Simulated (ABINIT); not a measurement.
# Beyond one shot: GaP (F-43m), part 2 of 2

Wanted: G0W0 and self-consistent gaps of GaP (F-43m), with the cost of the cycles.

ABINIT 10.8.3; PBE and many-body steps on it, plane waves. Known limits of the many-body steps: not at the basis limit; no spin-orbit coupling; coarse k mesh.

So far. Step 11 (QSGW, cycle 3): Against the cycle before, the gap moves by +0.009 eV.

**14. QSGW, cycle 4**

This step: QSGW on PBE, plane waves, norm-conserving pseudopotentials.

run.abi reads:

```
acell 3*1.0 Angstrom
rprim 
  0.000000000000 2.725250000000 2.725250000000
  2.725250000000 0.000000000000 2.725250000000
  2.725250000000 2.725250000000 0.000000000000
ntypat 2
znucl 31 15
natom 2
typat 1 2
xred 
  0.000000000000 0.000000000000 0.000000000000
  0.250000000000 0.250000000000 0.250000000000
pp_dirpath "pseudos"
pseudos "Ga.upf, P.upf"
ecut 45
ngkpt 4 4 4
nshiftk 1
shiftk 0 0 0
kptopt 1
chksymbreak 0
istwfk *1
occopt 1
irdwfk 1
optdriver 4
nband 78
gwcalctyp 28
ecutsigx 45
symsigma 0
nkptgw 8
kptgw 
  0.0000000000 0.0000000000 0.0000000000
  0.2500000000 0.0000000000 0.0000000000
  0.5000000000 0.0000000000 0.0000000000
  0.2500000000 0.2500000000 0.0000000000
  0.5000000000 0.2500000000 0.0000000000
  -0.2500000000 0.2500000000 0.0000000000
  0.5000000000 0.5000000000 0.0000000000
  -0.2500000000 0.5000000000 0.2500000000
bdgw 
  11 23
  11 23
  11 23
  11 23
  11 23
  11 23
  11 23
  11 23
ecuteps 5
irdscr 1
ppmodel 1
irdqps 1
rhoqpmix 0.3
indata_prefix "in"
outdata_prefix "out"
tmpdata_prefix "tmp"
```

Started as:

```console
> OMP_NUM_THREADS=1 mpirun -n 4 abinit run.abi > log
```

Wall time 91 s (4 MPI ranks of Intel Xeon Platinum 8559C (Emerald Rapids), shared host); peak memory 1.3 GiB.

This step gave:

```
quasiparticle gap on the mesh                         : 2.362 eV
gap of the density functional on the mesh             : 1.653 eV
k of the valence top                                  : 0, 0, 0
k of the conduction bottom                            : 0.5, 0.5, 0
least direct quasiparticle gap on the computed points : 2.945 eV
```

Against the cycle before, the gap moves by −0.009 eV.

**15. Screening, 4×4×4 mesh, 78 bands, screening to 136.1 eV**

This step: RPA screening on PBE, plane waves, norm-conserving pseudopotentials.

run.abi reads:

```
acell 3*1.0 Angstrom
rprim 
  0.000000000000 2.725250000000 2.725250000000
  2.725250000000 0.000000000000 2.725250000000
  2.725250000000 2.725250000000 0.000000000000
ntypat 2
znucl 31 15
natom 2
typat 1 2
xred 
  0.000000000000 0.000000000000 0.000000000000
  0.250000000000 0.250000000000 0.250000000000
pp_dirpath "pseudos"
pseudos "Ga.upf, P.upf"
ecut 45
ngkpt 4 4 4
nshiftk 1
shiftk 0 0 0
kptopt 1
chksymbreak 0
istwfk *1
occopt 1
irdwfk 1
optdriver 3
nband 78
ecuteps 5
inclvkb 2
awtr 1
symchi 1
gwcalctyp 28
mbpt_sciss 1.054 eV
nqptdm 1
qptdm 
  0 0 0
indata_prefix "in"
outdata_prefix "out"
tmpdata_prefix "tmp"
```

It took 4.4 s on 4 MPI ranks; peak memory 0.58 GiB; 17 s of CPU time.

Numbers from this step:

| Item | Value |
| --- | --- |
| ε∞ with local fields, on this mesh, along the program's q direction | 14.05 |
| the same without local fields | 15.15 |
| plasma frequency | 29.76 eV |
| plane waves in the screening matrix | 137 |

This screening uses the functional's bands under a rigid shift, the mean opening of the cycle before.

**16. Screening, 4×4×4 mesh, 78 bands, screening to 136.1 eV**

This step: RPA screening on PBE from quasiparticle energies and orbitals, plane waves, norm-conserving pseudopotentials.

run.abi, as its differences from that of step 15:

```diff
@@ -29,7 +29,13 @@
 symchi 1
+irdqps 1
 gwcalctyp 28
-mbpt_sciss 1.054 eV
-nqptdm 1
+nqptdm 7
 qptdm 
-  0 0 0
+  0.2500000000 0.0000000000 0.0000000000
+  0.5000000000 0.0000000000 0.0000000000
+  0.2500000000 0.2500000000 0.0000000000
+  0.5000000000 0.2500000000 0.0000000000
+  -0.2500000000 0.2500000000 0.0000000000
+  0.5000000000 0.5000000000 0.0000000000
+  -0.2500000000 0.5000000000 0.2500000000
 indata_prefix "in"
```

mrgscr.stdin reads:

```
2
merged
q0_SCR
out_SCR
1
```

Started as:

```console
> OMP_NUM_THREADS=1 mpirun -n 4 abinit run.abi > log; mrgscr < mrgscr.stdin
```

Wall time 15 s (4 MPI ranks); peak memory 0.76 GiB; 58 s of CPU time.

This step gave:

- plasma frequency: 29.76 eV
- plane waves in the screening matrix: 137

This screening reads the quasiparticle levels of the cycle before.

**17. QSGW, cycle 5**

This step: QSGW on PBE, plane waves, norm-conserving pseudopotentials.

run.abi, as its differences from that of step 16:

```diff
@@ -23,12 +23,10 @@
 irdwfk 1
-optdriver 3
+optdriver 4
 nband 78
-ecuteps 5
-inclvkb 2
-awtr 1
-symchi 1
-irdqps 1
 gwcalctyp 28
-nqptdm 7
-qptdm 
+ecutsigx 45
+symsigma 0
+nkptgw 8
+kptgw 
+  0.0000000000 0.0000000000 0.0000000000
   0.2500000000 0.0000000000 0.0000000000
@@ -40,2 +38,16 @@
   -0.2500000000 0.5000000000 0.2500000000
+bdgw 
+  11 23
+  11 23
+  11 23
+  11 23
+  11 23
+  11 23
+  11 23
+  11 23
+ecuteps 5
+irdscr 1
+ppmodel 1
+irdqps 1
+rhoqpmix 0.3
 indata_prefix "in"
```

Started as:

```console
> OMP_NUM_THREADS=1 mpirun -n 4 abinit run.abi > log
```

Wall time 91 s (4 MPI ranks); peak memory 1.3 GiB.

Numbers from this step:

```yaml
quasiparticle_gap_on_the_mesh: 2.355 eV
gap_of_the_density_functional_on_the_mesh: 1.653 eV
k_of_the_valence_top: 0, 0, 0
k_of_the_conduction_bottom: 0.5, 0.5, 0
least_direct_quasiparticle_gap_on_the_computed_points: 2.939 eV
```

Against the cycle before, the gap moves by −0.007 eV.

**18. Side by side**

Times are wall times on 4 MPI ranks of Intel Xeon Platinum 8559C (Emerald Rapids), shared host, good to a factor of about two. A run's time includes the screening step that it read.

| run | mesh | bands | screening cutoff (eV) | DFT gap (eV) | gap on the mesh (eV) | direct (eV) | ε∞ used | time |
| --- | --- | --- | --- | --- | --- | --- | --- | --- |
| G0W0 | 4×4×4 | 78 | 136.1 | 1.653 | 2.174 | 2.680 | 18.11 | 22 s |
| QSGW, cycle 1 | 4×4×4 | 78 | 136.1 | 1.653 | 2.307 | 2.887 | 18.11 | 1.8 min |
| QSGW, cycle 2 | 4×4×4 | 78 | 136.1 | 1.653 | 2.362 | 2.949 | 14.24 | 1.9 min |
| QSGW, cycle 3 | 4×4×4 | 78 | 136.1 | 1.653 | 2.371 | 2.958 | 14.06 | 1.8 min |
| QSGW, cycle 4 | 4×4×4 | 78 | 136.1 | 1.653 | 2.362 | 2.945 | 14.01 | 1.9 min |
| QSGW, cycle 5 | 4×4×4 | 78 | 136.1 | 1.653 | 2.355 | 2.939 | 14.05 | 1.8 min |

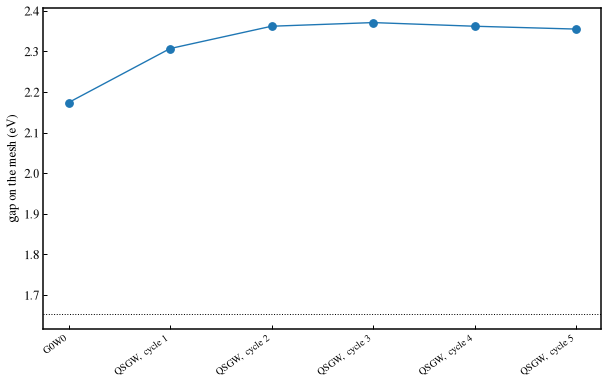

The gap through the cycles; the dotted line is the starting gap.

**19. Outcome**

| Quantity | Value |
| --- | --- |
| G0W0 | 2.174 eV |
| QSGW, cycle 1 | 2.307 eV |
| QSGW, cycle 2 | 2.362 eV |
| QSGW, cycle 3 | 2.371 eV |
| QSGW, cycle 4 | 2.362 eV |
| QSGW, cycle 5 | 2.355 eV |
| known limits | not at the basis limit; no spin-orbit coupling; coarse k mesh |

**Reading.** Only the bands that the input lists are updated; the others, empty or deep, keep the functional's energies or take a rigid shift. QSGW ends at 2.35 eV, +0.18 eV from G0W0, after 5 cycles that took 9 min beside the first screening; the last moved the gap by 0.007 eV. Against experiment, by QSGW, cycle 5: the gap of 2.35 eV lies +0.10 eV from the measured 2.25 ± 0.04 eV (indirect, 300 K, on Si, 2020). These are gaps on the mesh, at modest bands and cutoff. The calculation has static nuclei and no excitons; a measured gap holds zero-point and thermal motion, which mostly lowers it. Bands and cutoff are finite, so the gap is not at the basis limit. The miss can reach some tenths of an eV and take either sign; the mesh is an error of its own. A denser mesh or path gives a starting gap of 1.59 eV: the GW mesh misses a band edge, so its gaps are not the fundamental one. The 4×4×4 mesh is coarse for this cell, which bears on the long-range parts of exchange and screening. In the updated screening the q = 0 part is built from Kohn-Sham bands under a rigid shift, the other q from the quasiparticle levels. The many-body steps are scalar-relativistic: spin-orbit coupling is not in them.

[Paths, hosts, dates, memory and timing lines, banners, echoed tables and standing remarks are left out of the program output.]

[Logs are printed without paths, hosts, clocks, repeated set-up lines and the standing remarks that a program may print on its own settings, such as how far it seeks lower states.]

[Runs of the session that timed out or met a known fault of the program may be left out.]

[Hosts, paths, dates, database ids (printed as entryN), source tags and the programs' standing remarks are cut or masked in the printed files.]

[G0W0 gaps are taken among the corrected bands and points alone; a level outside them can change the order at an edge.]

[Where the unnamed code stands beside ABINIT at settings called matched, ABINIT's density can come from a denser mesh and the files from another edition; pairs whose starting gaps differed by over 0.03 eV were left out, so agreement reads better than it is.]
